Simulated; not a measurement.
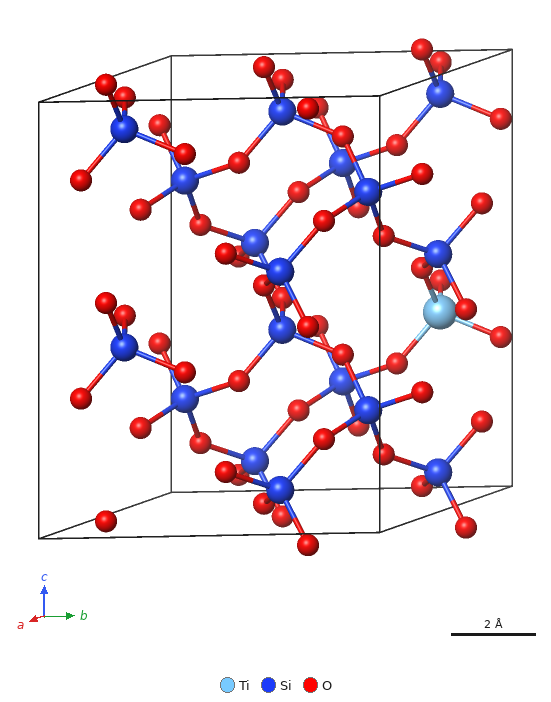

The input geometry (ball-and-stick view of the cell of the calculation, seen slightly off an axis; bonded neighbours outside the cell are drawn too). Near neighbours in the crystal (not all of them lie inside the picture): Ti has 4 O at 1.60 to 1.61 Å; Si has 4 O at 1.60 to 1.61 Å; O has 1 Si at 1.60 to 1.61 Å and 1 Ti at 1.60 to 1.61 Å; O has 2 Si at 1.60 to 1.61 Å.

## Geometry relaxation of TiSi17O36 (part 1 of 5)

System: TiSi17O36 (defect cell, 54 atoms in the cell).
Method: DFT, PBE, plane-wave PAW, default files, scalar-relativistic, frozen cores, no spin polarisation.

The structure derives from an entry of the Crystallography Open Database. It belongs to a series of runs on one base structure; here: Ti on a Si site, charge +0, ions relaxed.

## Log
```
Warning: output.stress: scf.convergence.dr2_threshold = 1e-7 eV (the SCF's general default) is looser than the 5.4e-9 eV advised for a printed stress (1e-10 eV for each atom of the cell: 54). What an SCF threshold leaves in a stress goes as its square root, and in the free energy as the threshold itself, and one threshold admits the most on a small cell: of the crystals measured, under no hybrid functional and no lock of the moments, on runs that ended without the residual-converged pass, on stresses that held no estimate of that error, the worst erred by over 100 MPa in a component at 1e-7 eV an atom and by under 5 at 1e-10. Every solve of this run answers to scf.convergence.dr2_threshold, and the tensor of one is reported: a single SCF on the reported geometry and on this run's grids (its basis.xc_grid and basis.ecutrho_ratio typed), with scf.convergence.dr2_threshold at 5.4e-9 eV or tighter, prints it and tightens no other solve. Else set scf.convergence.dr2_threshold to 5.4e-9 eV or tighter. The threshold is an SCF's pass mark: one that does not reach it within its budget of iterations ends unconverged, or closes short of it on a stop that the run arms, and scf.convergence.dr2_threshold's page says what that costs each kind of run
Engine: dft, x86_64-unknown-linux-gnu
Pseudopotentials: kind: paw
Pseudopotential: Ti, paw, valence charge 12, recommended cutoff 420 eV (normal), Ti.paw
Pseudopotential: Si, paw, valence charge 4, recommended cutoff 420 eV (normal), Si.paw
Pseudopotential: O, paw, valence charge 6, recommended cutoff 420 eV (normal), O.paw
Functional definition: PBE
  parameter kappa = 0.804
  parameter beta = 0.06672455060314922
  exchange = pbe_x(kappa = kappa, mu = beta*pi^2/3)
  correlation = pbe_c(beta = beta)
Crystal: 54 atoms, lattice volume = 628.465 Å³
Basis set: ecut = 420 eV, 12245 PW (Γ), exchange–correlation on 120×120×144 points (8 copies of the dense FFT grid, shifted against one another)
Bands: 202, of which v1, the nominal top of the filled ones, is band 148 counted from 1 (147 counted from 0)
Symmetry: 2 space group operations
Space group: C2 (ITA 5), of the structure as read, at distance tolerance 8.6e-5 Å
k-points: 8 of 18 (time reversal used)
Non-local potential: Ti, projectors of the file, l = 0: 3, l = 1: 2, l = 2: 3, l = 3: 1
Non-local potential: Si, projectors of the file, l = 0: 2, l = 1: 2, l = 2: 2
Non-local potential: O, projectors of the file, l = 0: 2, l = 1: 2, l = 2: 1
PAW form: soft (Blöchl's): semilocal exchange-correlation on the pseudo side does not see the compensation charge
PAW one-centre angular grid: Ti, 590 points (default); XC on 64 Gauss nodes
PAW one-centre angular grid: Si, 110 points (default); XC on 64 Gauss nodes
PAW one-centre angular grid: O, 110 points (default); XC on 64 Gauss nodes
Initial density: superposition of atomic densities (neutral atoms: chi_scale 0, normalization atom), corrected by the library's trained network
Initial wavefunctions: pseudopotential atomic-orbital guess
Functional: x = pbe(κ = 0.804, μ = 0.2195149727645171), c = pbe(β = 0.06672455060314922)
SCF iter   1: F=—  HF=-33792.134665 eV  |F-HF|=—  |Δ(HF+E_count)|=         —  Δρ=1.91e-3  dr2=1.09e-2  ethr=1.77e-3  ⟨swp⟩=6.0  Hψ=7190  notcnv=0  defer=131
preconditioner: auto → Resta (q_TF=auto, 2.407 Å⁻¹)  ε∞=3.2  [insulator: Δε(μ)=6.289 eV  Ē_g=16.860 eV  σ=0.010 eV  W_gap=1.00  n_scr=158 (ndim 8)  ℏωp=25.1 eV  f_vac=0.077  D(μ)=0.00/eV (n_scr^D=0)  ε∞_Penn≈3.2]
SCF iter   2: F=—  HF=-33792.155067 eV  |F-HF|=—  |Δ(HF+E_count)|=   2.04e-2  Δρ=9.33e-4  dr2=2.08e-3  ethr=3.70e-6  ⟨swp⟩=3.0  Hψ=3223  notcnv=0  defer=389
SCF iter   3: F=—  HF=-33792.159305 eV  |F-HF|=—  |Δ(HF+E_count)|=   4.24e-3  Δρ=3.89e-4  dr2=4.34e-4  ethr=7.02e-7  ⟨swp⟩=2.0  Hψ=2145  notcnv=0  defer=389
SCF iter   4: F=—  HF=-33792.160049 eV  |F-HF|=—  |Δ(HF+E_count)|=   7.44e-4  Δρ=7.49e-5  dr2=3.83e-5  ethr=1.46e-7  ⟨swp⟩=2.0  Hψ=2166  notcnv=0  defer=389
iter 5 did not close the SCF: its close was put off for the readings that it lacked (scf_convergence_deferred on its scf_iter line)
SCF iter   5: F=-33792.160078 eV  HF=-33792.160074 eV  |F-HF|=3.84e-6  |Δ(HF+E_count)|=   2.54e-5  Δρ=3.44e-5  dr2=6.36e-6  ethr=1.29e-8  ⟨swp⟩=2.1  Hψ=2411  notcnv=0  defer=389
SCF iter   6: F=-33792.160079 eV  HF=-33792.160080 eV  |F-HF|=1.31e-6  |Δ(HF+E_count)|=   5.66e-6  Δρ=1.92e-5  dr2=2.40e-6  ethr=2.15e-9  ⟨swp⟩=8.0  Hψ=11275  notcnv=0
SCF 1 converged in 6 iterations: F = -33792.160079 eV  dr2 = 2.40e-6
  greatest PAW one-centre occupation: 0.999 electrons in one spin orbital (limit 2), on the Ti atom at site 0 (counted from 0), in its partial waves of l = 0
relax step   1: F+E_penalty+E_count = -33792.16007886 eV  Δ(F+E_penalty+E_count) = +0.000e0 eV  max|allowed force component| = 6.935e0 eV/Å  Δτ_max = 0.0000 Å  (6 SCF iters, dr2 threshold 1.00e-5 eV, accepted)
Initial density: handed on by an earlier stage of this run
Initial wavefunctions: those handed on with the density
iter 1 solved again at ethr=3.89e-4 eV; its pass at ethr=3.10e-3 eV (dr2=1.15e0 eV) is discarded
SCF iter   1: F=—  HF=-33795.009570 eV  |F-HF|=—  |Δ(HF+E_count)|=         —  Δρ=1.20e-2  dr2=1.18e0  ethr=3.89e-4  ⟨swp⟩=1.0  Hψ=5704  notcnv=0  defer=376
preconditioner: auto → Resta (q_TF=auto, 2.407 Å⁻¹)  ε∞=3.2  [insulator: Δε(μ)=6.228 eV  Ē_g=16.778 eV  σ=0.010 eV  W_gap=1.00  n_scr=158 (ndim 8)  ℏωp=25.1 eV  f_vac=0.074  D(μ)=0.00/eV (n_scr^D=0)  ε∞_Penn≈3.2]
SCF iter   2: F=—  HF=-33794.763358 eV  |F-HF|=—  |Δ(HF+E_count)|=   2.46e-1  Δρ=5.87e-3  dr2=1.35e-1  ethr=3.89e-4  ⟨swp⟩=4.0  Hψ=2791  notcnv=0  defer=376
SCF iter   3: F=—  HF=-33794.738122 eV  |F-HF|=—  |Δ(HF+E_count)|=   2.52e-2  Δρ=2.69e-3  dr2=3.47e-2  ethr=4.56e-5  ⟨swp⟩=3.0  Hψ=3069  notcnv=0  defer=380
SCF iter   4: F=—  HF=-33794.734416 eV  |F-HF|=—  |Δ(HF+E_count)|=   3.71e-3  Δρ=8.18e-4  dr2=2.68e-3  ethr=1.17e-5  ⟨swp⟩=3.0  Hψ=2390  notcnv=0  defer=380
SCF iter   5: F=—  HF=-33794.734664 eV  |F-HF|=—  |Δ(HF+E_count)|=   2.48e-4  Δρ=1.94e-4  dr2=2.15e-4  ethr=9.04e-7  ⟨swp⟩=2.0  Hψ=2472  notcnv=0  defer=380
SCF iter   6: F=—  HF=-33794.734748 eV  |F-HF|=—  |Δ(HF+E_count)|=   8.34e-5  Δρ=1.00e-4  dr2=5.43e-5  ethr=3.38e-8  ⟨swp⟩=9.0  Hψ=12327  notcnv=0
SCF iter   7: F=-33794.734754 eV  HF=-33794.734750 eV  |F-HF|=3.07e-6  |Δ(HF+E_count)|=   2.76e-6  Δρ=3.03e-5  dr2=5.09e-6  ethr=1.83e-8  ⟨swp⟩=11.0  Hψ=13334  notcnv=0
SCF 2 converged in 7 iterations: F = -33794.734754 eV  dr2 = 5.09e-6
[... from here on the iterations of each SCF are left out, up to the last one ...]
relax step   2: F+E_penalty+E_count = -33794.73475351 eV  Δ(F+E_penalty+E_count) = -2.575e0 eV  max|allowed force component| = 2.343e0 eV/Å  Δτ_max = 0.1133 Å  (7 SCF iters, dr2 threshold 1.00e-4 eV, accepted)
[... from here on the SCF iterations and repeated set-up lines of each step are left out, up to the last step ...]
SCF 3 converged in 7 iterations: F = -33795.550368 eV  dr2 = 7.61e-6
relax step   3: F+E_penalty+E_count = -33795.55036835 eV  Δ(F+E_penalty+E_count) = -8.156e-1 eV  max|allowed force component| = 3.470e-1 eV/Å  Δτ_max = 0.1248 Å  (7 SCF iters, dr2 threshold 1.00e-4 eV, accepted)
SCF 4 converged in 6 iterations: F = -33795.557982 eV  dr2 = 6.07e-6
relax step   4: F+E_penalty+E_count = -33795.55798207 eV  Δ(F+E_penalty+E_count) = -7.614e-3 eV  max|allowed force component| = 2.957e-1 eV/Å  Δτ_max = 0.0227 Å  (6 SCF iters, dr2 threshold 7.52e-6 eV, accepted)
SCF 5 converged in 6 iterations: F = -33795.572157 eV  dr2 = 8.54e-7
relax step   5: F+E_penalty+E_count = -33795.57215688 eV  Δ(F+E_penalty+E_count) = -1.417e-2 eV  max|allowed force component| = 7.615e-2 eV/Å  Δτ_max = 0.0083 Å  (6 SCF iters, dr2 threshold 5.47e-6 eV, accepted)
SCF 6 converged in 8 iterations: F = -33795.574265 eV  dr2 = 1.34e-8
relax step   6: F+E_penalty+E_count = -33795.57426482 eV  Δ(F+E_penalty+E_count) = -2.108e-3 eV  max|allowed force component| = 3.554e-2 eV/Å  Δτ_max = 0.0182 Å  (8 SCF iters, accepted)
SCF iter   1: F=—  HF=-33795.573637 eV  |F-HF|=—  |Δ(HF+E_count)|=         —  Δρ=3.84e-4  dr2=6.96e-4  ethr=2.42e-6  ⟨swp⟩=3.0  Hψ=3158  notcnv=0  defer=387
preconditioner: auto → Resta (q_TF=auto, 2.407 Å⁻¹)  ε∞=3.3  [insulator: Δε(μ)=4.809 eV  Ē_g=16.438 eV  σ=0.010 eV  W_gap=1.00  n_scr=158 (ndim 8)  ℏωp=25.1 eV  f_vac=0.063  D(μ)=0.00/eV (n_scr^D=0)  ε∞_Penn≈3.3]
SCF iter   2: F=—  HF=-33795.573483 eV  |F-HF|=—  |Δ(HF+E_count)|=   1.54e-4  Δρ=2.06e-4  dr2=1.88e-4  ethr=2.35e-7  ⟨swp⟩=1.0  Hψ=1864  notcnv=0  defer=387
SCF iter   3: F=—  HF=-33795.573454 eV  |F-HF|=—  |Δ(HF+E_count)|=   2.89e-5  Δρ=1.04e-4  dr2=5.63e-5  ethr=6.36e-8  ⟨swp⟩=2.0  Hψ=2125  notcnv=0  defer=387
SCF iter   4: F=—  HF=-33795.574577 eV  |F-HF|=—  |Δ(HF+E_count)|=   1.12e-3  Δρ=2.12e-5  dr2=1.74e-6  ethr=1.90e-8  ⟨swp⟩=2.0  Hψ=2125  notcnv=0  defer=387
SCF iter   5: F=—  HF=-33795.574577 eV  |F-HF|=—  |Δ(HF+E_count)|=   5.26e-7  Δρ=1.39e-5  dr2=1.30e-6  ethr=5.88e-10  ⟨swp⟩=2.0  Hψ=2413  notcnv=0  defer=387
SCF iter   6: F=-33795.574577 eV  HF=-33795.574577 eV  |F-HF|=4.03e-8  |Δ(HF+E_count)|=   1.91e-7  Δρ=4.17e-6  dr2=9.87e-8  ethr=3.38e-11  ⟨swp⟩=7.2  Hψ=10483  notcnv=0
SCF 7 converged in 6 iterations: F = -33795.574577 eV  dr2 = 9.87e-8
relax step   7: F+E_penalty+E_count = -33795.57457709 eV  Δ(F+E_penalty+E_count) = -3.123e-4 eV  max|allowed force component| = 6.061e-3 eV/Å  Δτ_max = 0.0048 Å  (6 SCF iters, accepted)
```

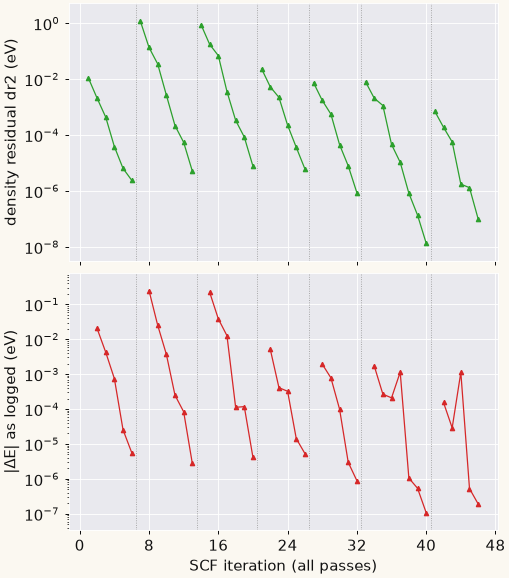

Convergence of the self-consistent field: density residual dr2 and size of the energy change against the SCF iteration. The dotted lines part the SCF passes of the relaxation: geometry steps, rejected trials and re-solves on a re-selected basis. The 7 passes take 6 to 8 iterations each, 46 in all.

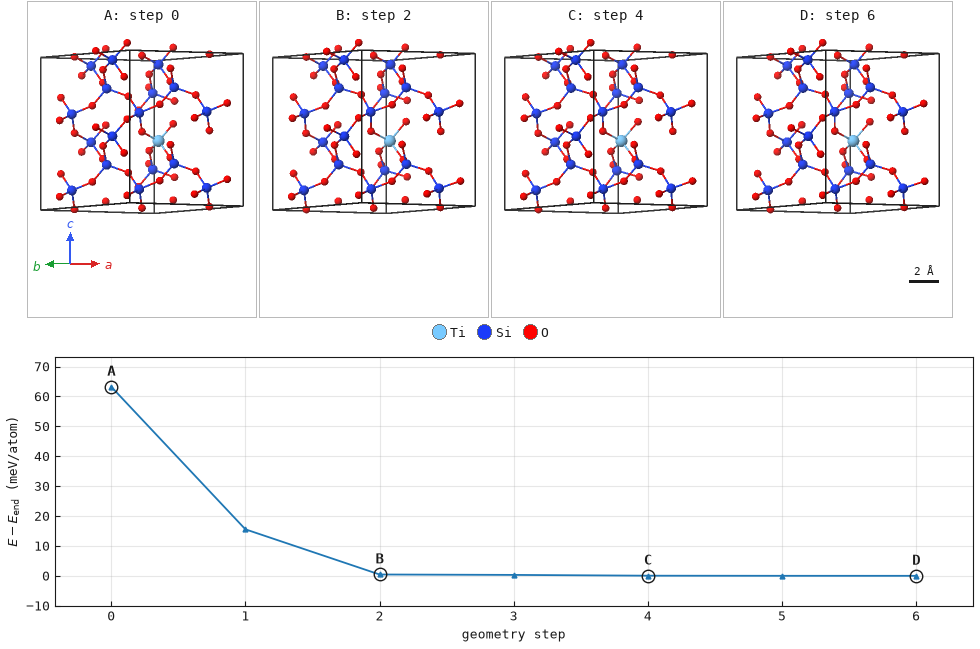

Frames of the relaxation (ball-and-stick view of the cell of the calculation (origin shifted), with bonded neighbours outside it, seen at an oblique angle) above the curves, on which the letters mark them (the first geometry is step 0 here and step 1 in the log).

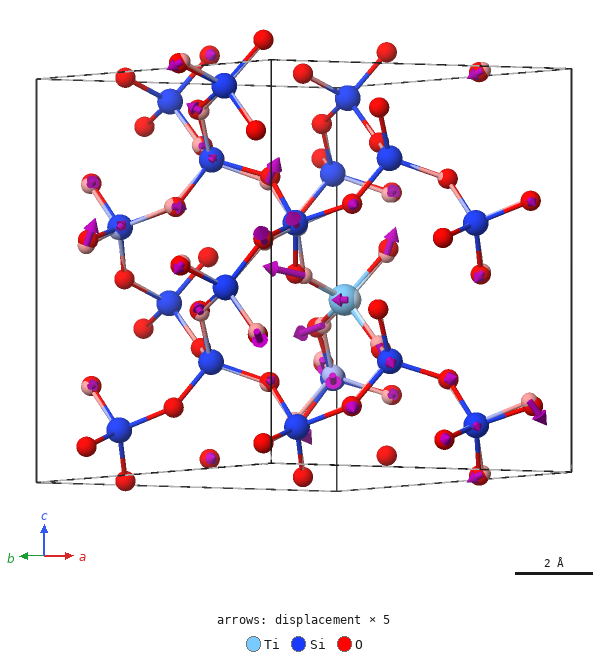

Start (faint) and end (solid) with the displacements as pink arrows, magnified 5 times (ball-and-stick view of the cell of the calculation (origin shifted), with bonded neighbours outside it, seen at an oblique angle). The largest moves, 0.25 Å, are those of O19 and O53. Largest moves by element: O 0.25 Å, Si 0.14 Å, Ti 0.09 Å. The cell stays as it was. Among the contacts that change: Ti1–O32 1.613 → 1.800 Å, Ti1–O19 1.603 → 1.789 Å, Si10–O44 1.613 → 1.628 Å, Si10–O28 1.603 → 1.616 Å. Among the angles that change: Si3–O37–Si13 137.0° → 130.3°, Ti1–O53–Si12 137.0° → 130.6°, Si4–O50–Si7 137.0° → 131.7°. The energy falls by 63.2 meV per atom in 6 geometry steps. Largest force component: 6.9 eV/Å at the start, 0.0061 eV/Å at the end. (Atoms are counted from 1 in the order of the input.)

```
NSCF: frozen V_eff on 8 k-points
the band table was solved once a step of the walk had ended and its energy, with any forces and stress, was formed, with the checks that follow a solve (8502 applications of the Hamiltonian). They found nothing against the state; the energy, forces and stress were not computed again (output.eigenvalues in the input reference)
SCF converged after 6 iterations
Free energy (F): -33795.574577 eV
Harris-Foulkes:  -33795.574577 eV  (|F-HF|=4.03e-8)
Internal energy: -33795.574577 eV  (E = F + TS)
E sigma→0 (E₀):  -33795.574577 eV
Fermi energy:    5.903650 eV
--- Per-component energies (eV) ---
  E_band       = -1178.567427
  E_kinetic    = 7480.890838
  E_local      = -17548.307425  (includes V_loc(G=0)·N_el)
  E_nonlocal   = 2145.416559
  E_hartree    = 6318.123833
  E_xc         = -3726.571394
  E_vxc        = -4352.821166  (∫ρ·V_xc dr)
  E_paw        = -15491.687978  (= ΣΔE_a)
  E_vpaw       = -1540.089623  (= ΣTr[D̂ρ^β])
  E_aug_tail   = 0.092991  (compensation charges beyond the density's cutoff)
  E_ewald      = -12973.532001
  E_smearing   = -0.000000  (= −TS)
  E_closure    = 0.000000  (closes the sum)
  Σ components = -33795.574577   (vs F -33795.574577, Δ=0.00e0)
--- Forces (eV/Å), atoms counted from 1 ---
  atom   1  Ti     0.00606249     0.00000000     0.00000000
  atom   2  Si     0.00035488     0.00000000     0.00000000
  atom   3  Si    -0.00001068     0.00000000     0.00000000
  atom   4  Si    -0.00112772     0.00000000     0.00000000
  atom   5  Si    -0.00190845     0.00000000     0.00000000
  atom   6  Si     0.00228809     0.00000000     0.00000000
  atom   7  Si    -0.00029243    -0.00069979    -0.00159223
  atom   8  Si    -0.00152228    -0.00083327     0.00106409
  atom   9  Si     0.00152781    -0.00158263    -0.00171055
  atom  10  Si    -0.00017748    -0.00130810     0.00002077
  atom  11  Si     0.00124098    -0.00040518    -0.00251439
  atom  12  Si     0.00126815    -0.00108025     0.00029961
  atom  13  Si     0.00126815     0.00108025    -0.00029961
  atom  14  Si     0.00124098     0.00040518     0.00251439
  atom  15  Si    -0.00152228     0.00083327    -0.00106409
  atom  16  Si    -0.00029243     0.00069979     0.00159223
  atom  17  Si    -0.00017748     0.00130810    -0.00002077
  atom  18  Si     0.00152781     0.00158263     0.00171055
  atom  19  O      0.00009138    -0.00181213    -0.00053552
  atom  20  O     -0.00081440     0.00078425    -0.00116775
  atom  21  O     -0.00052637    -0.00106297    -0.00032199
  atom  22  O      0.00110419    -0.00059531    -0.00030605
  atom  23  O      0.00131816    -0.00062780    -0.00045895
  atom  24  O     -0.00046561     0.00025699    -0.00118766
  atom  25  O      0.00029015     0.00075645     0.00096764
  atom  26  O     -0.00104138    -0.00026629     0.00021730
  atom  27  O     -0.00085302    -0.00007112     0.00062186
  atom  28  O      0.00001721    -0.00005031    -0.00117947
  atom  29  O     -0.00006578    -0.00070900     0.00015223
  atom  30  O     -0.00270131    -0.00074804    -0.00157756
  atom  31  O     -0.00080151     0.00064321     0.00159418
  atom  32  O     -0.00044642    -0.00249489    -0.00341260
  atom  33  O      0.00047322     0.00086291     0.00122459
  atom  34  O     -0.00011388    -0.00125506     0.00035638
  atom  35  O     -0.00026506    -0.00078576     0.00025081
  atom  36  O     -0.00002855     0.00040565     0.00070075
  atom  37  O     -0.00011388     0.00125506    -0.00035638
  atom  38  O      0.00047322    -0.00086291    -0.00122459
  atom  39  O     -0.00002855    -0.00040565    -0.00070075
  atom  40  O     -0.00026506     0.00078576    -0.00025081
  atom  41  O     -0.00044642     0.00249489     0.00341260
  atom  42  O     -0.00080151    -0.00064321    -0.00159418
  atom  43  O     -0.00270131     0.00074804     0.00157756
  atom  44  O     -0.00006578     0.00070900    -0.00015223
  atom  45  O     -0.00104138     0.00026629    -0.00021730
  atom  46  O      0.00029015    -0.00075645    -0.00096764
  atom  47  O      0.00001721     0.00005031     0.00117947
  atom  48  O     -0.00085302     0.00007112    -0.00062186
  atom  49  O     -0.00052637     0.00106297     0.00032199
  atom  50  O      0.00110419     0.00059531     0.00030605
  atom  51  O      0.00131816     0.00062780     0.00045895
  atom  52  O     -0.00046561    -0.00025699     0.00118766
  atom  53  O      0.00009138     0.00181213     0.00053552
  atom  54  O     -0.00081440    -0.00078425     0.00116775
  max |Σ_I F_I| component: 9.01e-5 eV/Å
--- Stress (GPa, compression-positive) ---
        6.504909       0.000000       0.000000
        0.000000       7.619390      -0.102875
        0.000000      -0.102879       7.618164
  P = ⅓ Tr σ = 7.2475 GPa (72.475 kbar)
```

The run behind this (54 atoms in its input) took 2.2 min of wall time on 4 threads of AMD EPYC 9R14 (Zen 4), with a peak memory of 3.2 GiB. Command: `dft run input.yaml --threads 4 --pin off --max-ram 8192MiB --backend cpu --events-out ev --progress --plain --runs-dir out`. The host was shared, and the program was a development build.
